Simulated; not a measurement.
# Electron bands of MoSi₂, by element

MoSi₂, tetragonal, space group I4/mmm (No. 139), a = 3.200 Å and c = 7.861 Å. Calculated with the PBEsol functional (a plane-wave cutoff of 420 eV and 16 × 16 × 16 k-points). The size of the dots shows how much of each state lies on each element, as shares of the weight projected on atoms.

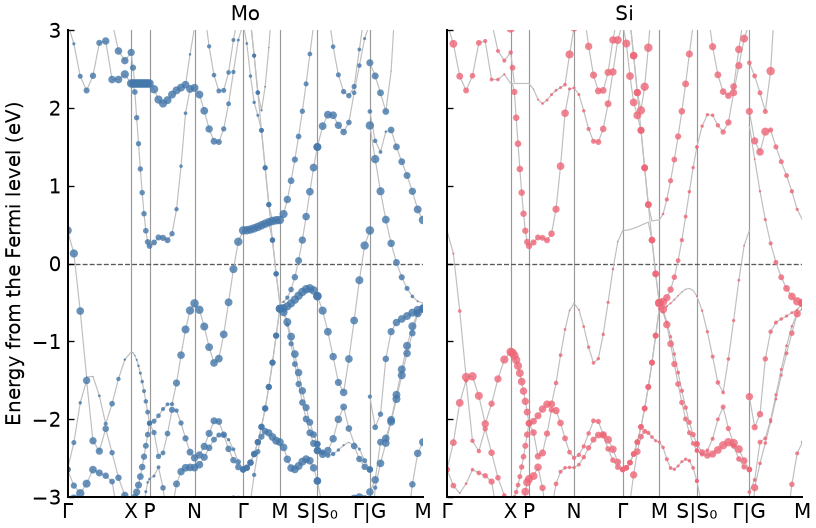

Within 0.3 eV of the Fermi level the states on these lines have 67 % of their weight on Mo and 33 % on Si. The run leaves out spin–orbit coupling, which splits some of these bands by up to a few tenths of an eV.

Measured cost: 25 s on 2 threads of Arm Neoverse V2, shared host (SCF, bands and DOS, PBEsol, Si2Mo, 3 atoms, k-mesh 16×16×16, cutoff 420 eV, dense mesh 28×28×28).
